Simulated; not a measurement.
**Doping AlNi (Pm-3m) with electrons and holes**

How do λ and ρ of AlNi (Pm-3m) move with the band filling?

Calculated with an electronic-structure code; DFT PBE, scalar-relativistic, plane waves, PAW; PAW set soft_1.

## 1. Set-up

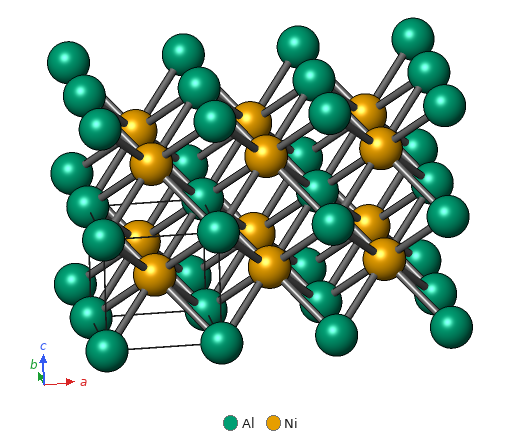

Start, viewed slightly off an axis; aluminium teal, nickel orange. 3×2×2 cells are drawn. Some periodic images of atoms are drawn too.

## 2. Relaxation

Lattice constant and positions set the bands and the force constants, so the cell is relaxed first.

input.yaml reads:

```yaml
crystal:
  lattice:
    - [2.881, 0.0, 0.0]
    - [0.0, 2.881, 0.0]
    - [0.0, 0.0, 2.881]
  atoms:
    - { symbol: Al, position: [0.0, 0.0, 0.0] }
    - { symbol: Ni, position: [0.5, 0.5, 0.5] }
kpoints:
  mp_grid: { grid: [10, 10, 10] }
hamiltonian:
  xc: pbe
  pseudopotentials: { kind: paw, paw: { folder: soft_1 } }
scf:
  occupations: { method: gaussian, width: 0.1 }
output:
  forces: true
  stress: true
  eigenvalues: true
relax:
  adjacent_minimum: "off"
  f_tol: 0.005
  max_steps: 80
  cell: { stress_tol: 0.05 }
```

On the command line:

```console
$ dft run input.yaml --threads 8 --pin off --max-ram 20480MiB --backend cpu --events-out ev --progress --plain --runs-dir out
```

Numbers of over 12 decimals in the logs are rounded to 6 here.

Log:

```text
[the first part of the log is left out]
  E_hartree    = 1971.506249
  E_xc         = -152.248453
  E_vxc        = -177.055762  (∫ρ·V_xc dr)
  E_paw        = -2127.955571  (= ΣΔE_a)
  E_vpaw       = -605.866856  (= ΣTr[D̂ρ^β])
  E_aug_tail   = 0.000929  (compensation charges beyond the density's cutoff)
  E_ewald      = -2567.898687
  E_smearing   = -0.003152  (= −TS)
  E_closure    = 0.000000  (closes the sum)
  Σ components = -6378.544436   (vs F -6378.544436, Δ=0.00e0)
--- Forces (eV/Å), atoms counted from 1 ---
  atom   1  Al    -0.00000000     0.00000000     0.00000000
  atom   2  Ni    -0.00000000    -0.00000000    -0.00000000
  max |Σ_I F_I| component: 9.47e-30 eV/Å
--- Stress (GPa, compression-positive) ---
        0.015093      -0.000000      -0.000000
       -0.000000       0.015093      -0.000000
       -0.000000      -0.000000       0.015093
  P = ⅓ Tr σ = 0.0151 GPa (0.151 kbar)
--- Band table (eV; the first three rows and the last of 56) ---
  k-point 0: bands = ["-89.5966", "-50.0019", "-50.0019", "-50.0019", "2.6050", "10.5045", "10.5045", "12.1772", "12.1772", "12.1772", "19.1113", "19.1113", "19.1113", "21.7309", "21.7309"]
  k-point 1: bands = ["-89.5965", "-50.0040", "-50.0017", "-50.0017", "2.7876", "10.4859", "10.5470", "12.0995", "12.0995", "12.1856", "17.5204", "19.3507", "19.3507", "21.7423", "23.1154"]
  k-point 2: bands = ["-89.5962", "-50.0094", "-50.0013", "-50.0013", "3.3302", "10.3289", "10.6606", "11.9091", "11.9091", "12.2075", "15.3657", "20.0287", "20.0287", "21.7749", "24.6167"]
  k-point 55: bands = ["-89.5926", "-50.0197", "-50.0197", "-50.0197", "9.6359", "9.6359", "9.6359", "12.7296", "12.7296", "15.6501", "15.6501", "15.6501", "17.2724", "18.0923", "18.0923"]
--- Relaxed structure (3 steps of the walk, 3 accepted, 1 SCFs on fresh bases) ---
  F+E_penalty+E_count = -6378.54443603 eV   max|allowed force component| = 4.733e-30 eV/Å   (the final SCF, on the basis selected at the relaxed cell)
  cell:  # Å, volume = 24.1852 Å³
    - [2.891900, 0, 0]
    - [0, 2.891900, 0.0]
    - [0, 0.0, 2.891900]
  atoms:
    - { symbol: Al, position: [0, 0, 0] }
    - { symbol: Ni, position: [0.5, 0.5, 0.5] }
```

Elapsed: 1.3 s, on 8 threads of Arm Neoverse V1, shared host; peak memory 0.33 GiB.

This run has no spin polarisation, although Ni can carry a moment.

The steps of the relaxation:

```tsv
step	energy less that of the first step (eV)	largest force component (eV/Å)	pressure (GPa)	volume (Å³)
1	0.0000	0.0000	1.87	23.91
2	-0.0013	0.0000	0.73	24.08
3	-0.0015	0.0000	0.01	24.19
4	-0.0016	0.0000	0.02	24.19
```

The log counts 1 steps on a newly chosen plane-wave basis, not all of them marked here; energy and pressure can jump at such steps.

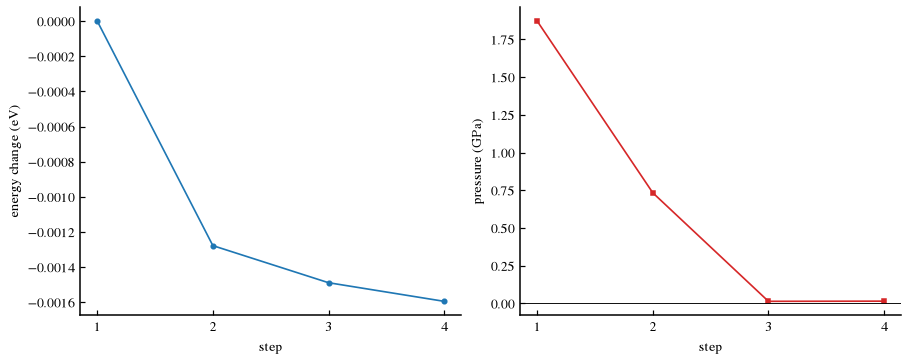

Energy and pressure along the relaxation.

```tsv
conventional cell, symmetrised	before	after	change
a (Å)	2.881	2.892	+0.4 %
b (Å)	2.881	2.892	+0.4 %
c (Å)	2.881	2.892	+0.4 %
volume (Å³/atom)	11.96	12.09	+1.1 %
```

Final coordinates:

```xyz
2
Lattice="2.8919 0.0000 0.0000 0.0000 2.8919 0.0000 0.0000 0.0000 2.8919" Properties=species:S:1:pos:R:3 pbc="T T T"
Al    0.0000    0.0000    0.0000
Ni    1.4460    1.4460    1.4460
```

This step gave:

```yaml
pressure: 0.01509 GPa
volume_per_atom: 12.09 Å³/atom
metallic_on_mesh: yes
gap_on_the_k_mesh: 0 eV
```

The largest force is now zero by symmetry and the largest stress component 0.015 GPa, small enough for phonons.

## 3. Resistivity: q 3×3×3, k 9×9×9, scattering 16×16×16

Phonons, couplings and the Boltzmann equation in one run.

input.yaml reads:

```yaml
crystal:
  lattice:
    - [2.8919003125, 0.0, 0.0]
    - [0.0, 2.8919003125, 0.0]
    - [0.0, 0.0, 2.8919003125]
  atoms:
    - { symbol: Al, position: [0.0, 0.0, 0.0] }
    - { symbol: Ni, position: [0.5, 0.5, 0.5] }
kpoints:
  mp_grid: { grid: [9, 9, 9] }
hamiltonian:
  xc: pbe
  pseudopotentials: { kind: paw, paw: { folder: soft_1 } }
scf:
  occupations: { method: methfessel_paxton, width: 0.2 }
output:
  eigenvalues: true
phonons:
  method: dfpt
  qmesh: [3, 3, 3]
  temperatures: { t_max: 1000, t_step: 50 }
  qpath:
    path:
      - [[0.0, 0.0, 0.0], [0.0, 0.5, 0.0], [0.5, 0.5, 0.0], [0.0, 0.0, 0.0], [0.5, 0.5, 0.5], [0.0, 0.5, 0.0]]
      - [[0.5, 0.5, 0.5], [0.5, 0.5, 0.0]]
    npoints: 10
  electrical_resistivity:
    mesh: [16, 16, 16]
    temperatures: [50.0, 80.0, 100.0, 150.0, 200.0, 273.0, 300.0, 400.0, 500.0, 600.0]
  superconductivity: { mesh: [16, 16, 16], eliashberg_equations: false }
```

Log:

```text
[...]
Crystal: 2 atoms, lattice volume = 24.185 Å³
Basis set: ecut = 420 eV, 461 PW (Γ), exchange–correlation on 40×40×40 points (8 copies of the dense FFT grid, shifted against one another)
Bands: 15, of which v1, the nominal top of the filled ones, is band 11 counted from 1 (10 counted from 0)
Symmetry: 48 space group operations
k-points: 35 of 729
[...]
SCF iter   1: F=—  HF=-6378.947761 eV  |F-HF|=—  |Δ(HF+E_count)|=         —  Δρ=9.61e-2  dr2=2.03e0  ethr=3.10e-3  ⟨swp⟩=4.1  Hψ=2341  notcnv=0
[...]
SCF iter   9: F=-6378.533863 eV  HF=-6378.533863 eV  |F-HF|=0.00e0  |Δ(HF+E_count)|=  2.73e-12  S|Δr|=    0.00e0  Δρ=1.30e-8  dr2=2.99e-14  ethr=1.00e-12  ⟨swp⟩=6.1  Hψ=1986  notcnv=0
SCF 1 converged in 9 iterations: F = -6378.533863 eV  dr2 = 2.99e-14
[...]
phonons: the bands overlap, so this run is a metal and interpolates without the dipole-dipole term. If the crystal is really an insulator or semiconductor, its LO-TO splitting is missing
NSCF: frozen V_eff on 35 k-points
[...]
DFPT response loops at q = (0, 0, 0) (fractional): preconditioner auto → Kerker (q_TF=auto, 2.665 Å⁻¹) (partly filled bands, converged f_vac=0.000); β = 1.00, the filter's whole step (`scf.mixing.beta` (0.50) is not read by the response loops under this deck's `scf.mixing.preconditioner`; to damp them name `kerker` or `kerker_dos`, under which they read `scf.mixing.beta`, and type it under 1.00, their step now; both keys bind the ground state too); Broyden in place of MSR1
[...]
SCF iter   1: F=—  HF=-6378.947761 eV  |F-HF|=—  |Δ(HF+E_count)|=         —  Δρ=9.61e-2  dr2=2.03e0  ethr=3.10e-3  ⟨swp⟩=4.1  Hψ=2341  notcnv=0
[...]
SCF iter   9: F=-6378.533863 eV  HF=-6378.533863 eV  |F-HF|=0.00e0  |Δ(HF+E_count)|=  2.73e-12  S|Δr|=    0.00e0  Δρ=1.32e-8  dr2=3.15e-14  ethr=1.00e-12  ⟨swp⟩=2.1  Hψ=1032  notcnv=0
SCF 2 converged in 9 iterations: F = -6378.533863 eV  dr2 = 3.15e-14
[...]
SCF converged after 9 iterations
Stability not checked: this state was not tested for a lower state beside it, because cold or Methfessel-Paxton smearing, or corrected tetrahedra, fill the levels in a way that the test cannot read (fill_not_monotonic; see scf.lower_state_search)
Free energy (F): -6378.533863 eV
[...]
Internal energy: -6378.535610 eV  (E = F + TS)
E sigma→0 (E₀):  -6378.534300 eV
Entropy (-TS):   0.001748 eV (0.874 meV/atom)
Fermi energy:    13.677491 eV
[...]
--- Band table (eV; the first three rows and the last of 35) ---
  k-point 0: bands = [... 7 lower, 12.1610, 12.1610, 12.1610, 19.1112, 19.1112, 19.1112, 21.7275, 21.7275]
  k-point 1: bands = [... 7 lower, 12.0665, 12.0665, 12.1712, 17.2687, 19.4055, 19.4055, 21.7419, 23.3092]
  k-point 2: bands = [... 7 lower, 11.8451, 11.8451, 12.1971, 14.9448, 20.2298, 20.2298, 21.7829, 24.8780]
  k-point 34: bands = [... 7 lower, 12.5735, 12.5735, 14.4036, 15.6125, 15.6125, 17.1938, 18.4829, 18.4829]
--- Phonons (Γ-DFPT): 2 representative perturbations + reference (Σ response iterations 9) ---
  ASR residual: 1.857e-5 → 0.000e0 eV/Å²; symmetrization residual: 1.434e-7 eV/Å²
  ASR residual per site (eV/Å²): 1.86e-5 9.71e-6
  Γ frequencies (cm⁻¹): 0.00 0.00 0.00 288.31 288.31 288.31
--- Phonons (arbitrary-q DFPT): 4 irreducible q on the 3×3×3 mesh ---
  q = [0.0000, 0.0000, 0.0000] (star 1, of the zone-centre solve; hermiticity 5.08e-8, symmetrization 3.96e-12): 0.00 0.00 0.00 288.31 288.31 288.31
  q = [0.0000, 0.0000, 0.3333] (star 6, 4 solved perturbations in 720 linear systems a pass and spin channel, the states on 225 of 729 k-point pairs; hermiticity 3.46e-8, symmetrization 3.71e-12): 141.73 141.73 160.12 268.06 268.06 345.21
[...]
q = [0.3333, 0.3333, 0.3333] (star 8, 2 solved perturbations on 405 of 729 k-point pairs; hermiticity 3.94e-9, symmetrization 1.51e-13): 138.73 138.73 143.60 316.31 316.31 324.79
  sum rule: each row above includes the acoustic sum rule's correction from the zone centre's row sums; it moved no ω² by more than (0.43 cm⁻¹)²
  mesh force constants: q→R imaginary residual 0.00e0; ASR residual 1.857e-5 → 0.000e0 eV/Å²; symmetrization residual 8.882e-15 eV/Å²
  interpolated dispersion: 62 rows × 6 modes
  density of states and harmonic sums: on the 21×21×21 q-mesh, interpolated from the force constants of a 3×3×3 supercell (no non-analytic term)
  largest difference from the sums on the solved wave vectors: F 2.42e-2 eV, S 3.38e-5 and C_V 9.55e-6 eV/K
  zero-point energy: 0.082743 eV/cell   skipped modes (ω ≤ 0): 3   left out of the sums: 5.40e-5 of the cell's modes: C_V's classical limit lies that fraction below 3 k_B per atom; for a crystal, a wire or a layer, F and S can be off by more, and a phonons.interpolated_qmesh denser along its periods is the remedy for the sampling
--- Electrical resistivity: potentials and phonons of a 3×3×3 supercell ---
  scattering by harmonic phonons alone, with no dipole-dipole term; scattering by other electrons, impurities, surfaces and spin disorder is left out, and so is spin–orbit coupling
  the resistivity is that of a variational response, whose dependence on the energy is improved iteratively
  at the Fermi level of each mesh (of a tensor a third of its trace):
           mesh   spin    states/(eV spin)  plasma energy (eV)         λ      λ_tr    ħω_log (meV)
       16×16×16                     0.4158              6.8429    0.2775    0.3409          18.754
          8×8×8                     0.4316              6.3460    0.2766    0.3621          18.390
          4×4×4                     0.2691              5.5270    0.2058    0.2994          19.126
  resistivity on the deck's mesh, µΩ·cm:
     T (K)       trace/3  mesh converged            xx            yy            zz    lowest order   relaxation time
     50.00     2.0353e-1              no     2.0353e-1     2.0353e-1     2.0353e-1       4.6058e-1         1.9784e-1
     80.00     8.2765e-1              no     8.2765e-1     8.2765e-1     8.2765e-1        1.3360e0         7.2026e-1
    100.00      1.3590e0              no      1.3590e0      1.3590e0      1.3590e0        1.9785e0          1.1578e0
    150.00      2.7795e0              no      2.7795e0      2.7795e0      2.7795e0        3.6097e0          2.3548e0
    200.00      4.1900e0              no      4.1900e0      4.1900e0      4.1900e0        5.2133e0          3.5652e0
    273.00      6.1759e0              no      6.1759e0      6.1759e0      6.1759e0        7.4941e0          5.2785e0
    300.00      6.8928e0              no      6.8928e0      6.8928e0      6.8928e0        8.3241e0          5.8974e0
    400.00      9.4977e0              no      9.4977e0      9.4977e0      9.4977e0        1.1357e1          8.1454e0
    500.00      1.2057e1              no      1.2057e1      1.2057e1      1.2057e1        1.4350e1          1.0352e1
    600.00      1.4594e1              no      1.4594e1      1.4594e1      1.4594e1        1.7322e1          1.2540e1
  mean free path at 50 K (of a tensor a third of its trace): 769 nm by what each carries, 380 by the Fermi surface alone
  Hall coefficient in a weak field at 50 K (a third of the trace): -2.759e-11 m³/C (as a tensor it moves by 49.1 % between the two finest meshes); by each state's relaxation time: -3.974e-11 m³/C; by a constant relaxation time: 3.964e-11 m³/C
[...]
the resistivity times a path that all electrons share, by the Fermi surface of the deck's mesh alone (a third of the trace): 7.727e-16 Ω·m²
  not converged in the mesh (λ_tr; the resistivity at 50 K by 34.03 %; the resistivity at 80 K by 30.50 %; the resistivity at 100 K by 29.02 %; the resistivity at 150 K by 27.13 %; the resistivity at 200 K by 26.26 %; the resistivity at 273 K by 25.57 %; the resistivity at 300 K by 25.39 %; the resistivity at 400 K by 24.89 %; the resistivity at 500 K by 24.53 %; the resistivity at 600 K by 24.20 %): between neighbou [...]
  vibrations of 27 cells: unjudged by the run; compare a larger repeat
  the changes of the potential over all sites missed a rigid shift's by 0.00 % (the site terms' by 0.01 %)
  at the force constants' own smearing the fine mesh and the k-points of their solves give squared frequencies that differ by 4.9 % of the larger at the most, at (0.3333, 0.3333, 0.3333)
--- Superconductivity: potentials and phonons of a 3×3×3 supercell ---
  pairing by harmonic phonons, in the closed forms alone; spin fluctuations are left out, and so is spin–orbit coupling
           mesh         λ    ħω_log (meV)  μ* declared at (meV)
       16×16×16    0.2775          18.754               22.928
          8×8×8    0.2766          18.390               22.627
          4×4×4    0.2058          19.126               23.731
  λ by the species' shares of the modes' patterns: Al 0.0722, Ni 0.2053
  transition temperature on the deck's mesh (K), isotropic and anisotropic, restricted to the Fermi surface (FSR) and over the full bandwidth (FBW), and the last with the density of states resolved in a narrower window:
        μ*   McMillan   Allen–Dynes      iso. FSR      iso. FBW    aniso. FSR    aniso. FBW  narrow window
      0.08      0.131         0.133             -             -             -             -              -
      0.10      0.046         0.046             -             -             -             -              -
      0.12      0.011         0.011             -             -             -             -              -
      0.13      0.004         0.004             -             -             -             -              -
      0.14      0.001         0.001             -             -             -             -              -
      0.16      0.000         0.000             -             -             -             -              -
      0.20      0.000         0.000             -             -             -             -              -
  not judged without the Eliashberg equations: between neighbouring meshes, the two finest first, λ moves by 0.32 % and 25.61 %
  vibrations of 27 cells: unjudged by the run; compare a larger repeat
[...]
```

Wall time 46 s (8 threads); peak memory 2.1 GiB; 5.4 min of CPU time.

Numbers from this step:

| Item | Value |
| --- | --- |
| zero point energy | 0.08274 eV/cell |
| share of imaginary modes in the plain interpolation between solved wavevectors | 0 |
| highest frequency, solved or plainly interpolated | 367.8 cm⁻¹ |
| Debye temperature (second moment) | 445 K |
| resistivity at 300 K | 6.893 μΩ cm |
| coupling constant λ | 0.2775 |
| density of states at the Fermi level | 0.4158 states/eV a spin and cell |
| log mean phonon energy ħω_log | 18.75 meV |
| transport coupling constant λ_tr | 0.3409, 0.3409, 0.3409 (xx, yy, zz) |
| Drude plasma energy | 6.843, 6.843, 6.843 eV (xx, yy, zz) |
| resistivity times mean free path | 7.727, 7.727, 7.727 × 10⁻¹⁶ Ω m² (xx, yy, zz) |
| second-moment phonon energy ħω₂ | 22.93 meV |
| coupling λ by branch | 0.11, 0.0637, 0.0506, 0.00975, 0.0141, 0.0294 (branches by rank of frequency) |

Solved on the 3×3×3 mesh alone; all other wavevectors are interpolated. Phonon branches along the path, in cm⁻¹:

```tsv
point	branch 1	branch 2	branch 3	branch 4	branch 5	branch 6
Γ	0	0	0	288	288	288
X	166	166	174	260	260	368
M	94	94	190	252	343	343
Γ	0	0	0	288	288	288
R	146	146	146	327	327	327
X	166	166	174	260	260	368
jump to R	146	146	146	327	327	327
M	94	94	190	252	343	343
```

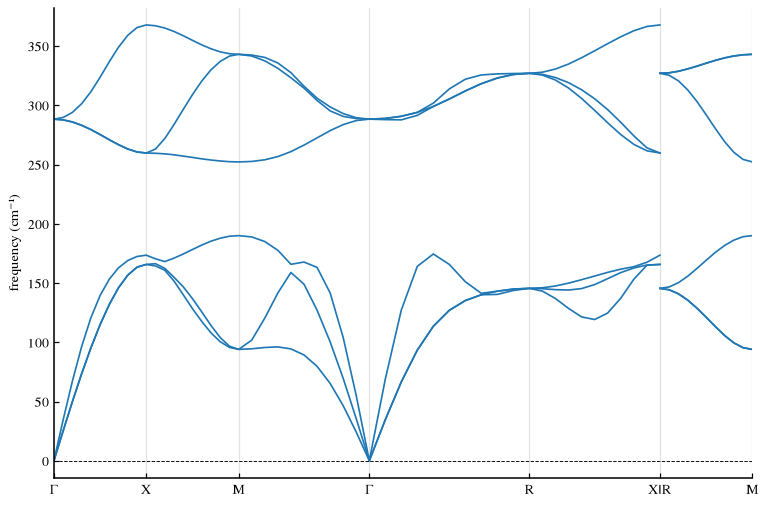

Phonon branches along the path.

The Eliashberg function α²F has structure finer than the step of the table below, so its rows give means over 2 meV, whole bins alone (the curve runs from 0.174 to 44.3 meV). Peaks (meV: height): α²F 17.5: 0.321, 18.2: 0.291, 21.4: 0.181, 42.2: 0.157; α²F tr 17.5: 0.387, 18.2: 0.363, 21.4: 0.273, 42.6: 0.152.

Table of Eliashberg function α²F by phonon energy; means over each step:

```tsv
phonon energy (meV)	α²F	α²F tr
2	6.4e-5	1.1e-5
4	8.2e-4	1.6e-4
6	0.00216	9.1e-4
8	0.00659	0.00658
10	0.0343	0.0470
12	0.0701	0.106
14	0.0936	0.137
16	0.195	0.253
18	0.269	0.327
20	0.151	0.182
22	0.0864	0.131
24	0.00166	0.00193
26	0	0
28	0	0
30	0	0
32	0.0134	0.0170
34	0.0329	0.0324
36	0.0582	0.0461
38	0.0758	0.0653
40	0.115	0.103
42	0.148	0.135
```

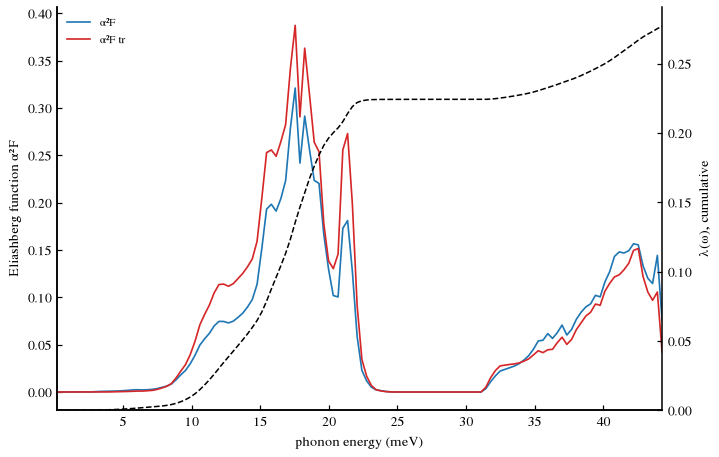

Eliashberg function α²F against phonon energy. The dashed line is the running λ.

Phonon-limited, linearised Boltzmann equation on a 16x16x16 mesh. Table of resistivity, along x by temperature:

```tsv
temperature (K)	resistivity, along x (μΩ cm)
50	0.203
80	0.828
100	1.36
150	2.78
200	4.19
273	6.18
300	6.89
400	9.50
500	12.1
600	14.6
```

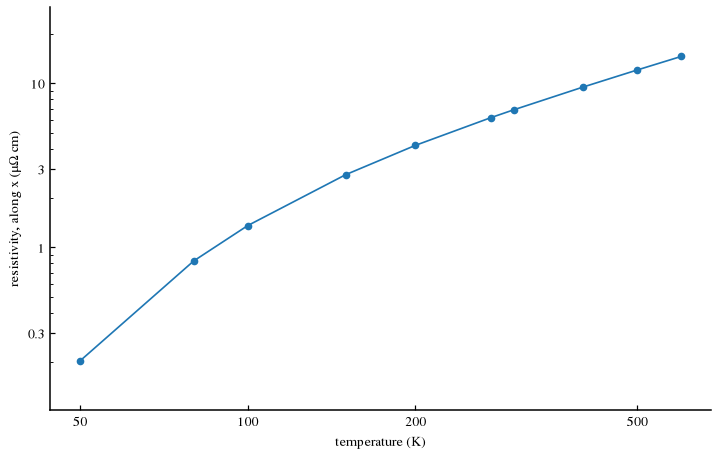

Resistivity, along x, plotted against temperature.

Resistivity, by row:

```tsv
T (K)	ρ_xx (μΩ cm)	ρ_yy	ρ_zz	ρ by Ziman's lowest order, mean	ρ by relaxation times, mean	within 2 % of the coarser mesh
50	0.2035	0.2035	0.2035	0.4606	0.1978	no
80	0.8276	0.8276	0.8276	1.336	0.7203	no
100	1.359	1.359	1.359	1.979	1.158	no
150	2.779	2.779	2.779	3.61	2.355	no
200	4.19	4.19	4.19	5.213	3.565	no
273	6.176	6.176	6.176	7.494	5.279	no
300	6.893	6.893	6.893	8.324	5.897	no
400	9.498	9.498	9.498	11.36	8.145	no
500	12.06	12.06	12.06	14.35	10.35	no
600	14.59	14.59	14.59	17.32	12.54	no
```

Some points of the scattering mesh along the symmetry lines, up to three branches each (those of largest λ), at most 39 rows; the frequencies are those of the scattering step, which can differ from the solved and plainly interpolated ones; single rows converge slowly. Mode couplings:

```tsv
q1	q2	q3	branch	ħω (meV)	λ_q	half width (meV)
0	0.3125	0	1	16.87	0.0115	0.00428
0	0.3125	0	3	19.43	0.0621	0.0306
0	0.3125	0	6	41.37	0.106	0.238
0.1875	0.5	0	1	17.55	0.1	0.0404
0.1875	0.5	0	3	21.23	0.0192	0.0113
0.1875	0.5	0	6	44.21	0.0411	0.105
0.5	0.5	0	1	15.82	0.0274	0.00896
0.5	0.5	0	2	15.82	0.0274	0.00896
0.5	0.5	0	5	42.51	0.018	0.0424
0.125	0.125	0	1	4.9	0.0457	0.00144
0.125	0.125	0	3	16.05	0.0217	0.0073
0.125	0.125	0	5	36.23	0.0414	0.071
0.1875	0.1875	0.1875	1	11.86	0.0268	0.00493
0.1875	0.1875	0.1875	2	11.86	0.0268	0.00493
0.1875	0.1875	0.1875	4	36.72	0.0249	0.0439
0.4375	0.5	0.4375	1	20	0.0903	0.0472
0.4375	0.5	0.4375	2	20.02	0.0802	0.042
0.4375	0.5	0.4375	3	20.26	0.0802	0.043
0.125	0.5	0.125	1	19.34	0.0287	0.014
0.125	0.5	0.125	2	20.01	0.0378	0.0198
0.125	0.5	0.125	6	44.11	0.0374	0.0951
0.5	0.5	0.3125	1	18.76	0.0712	0.0327
0.5	0.5	0.3125	2	18.76	0.0712	0.0327
0.5	0.5	0.3125	3	19.73	0.0876	0.0445
0.5	0.5	0	1	15.82	0.0274	0.00896
0.5	0.5	0	2	15.82	0.0274	0.00896
0.5	0.5	0	5	42.51	0.018	0.0424
```

(Part 1 of 5 ends here.)

[Logs are printed without paths, hosts, clocks, repeated set-up lines and the standing remarks that a program may print on its own settings, such as how far it seeks lower states.]

[Hosts, paths, dates, database ids (printed as entryN), source tags and the programs' standing remarks are cut or masked in the printed files.]
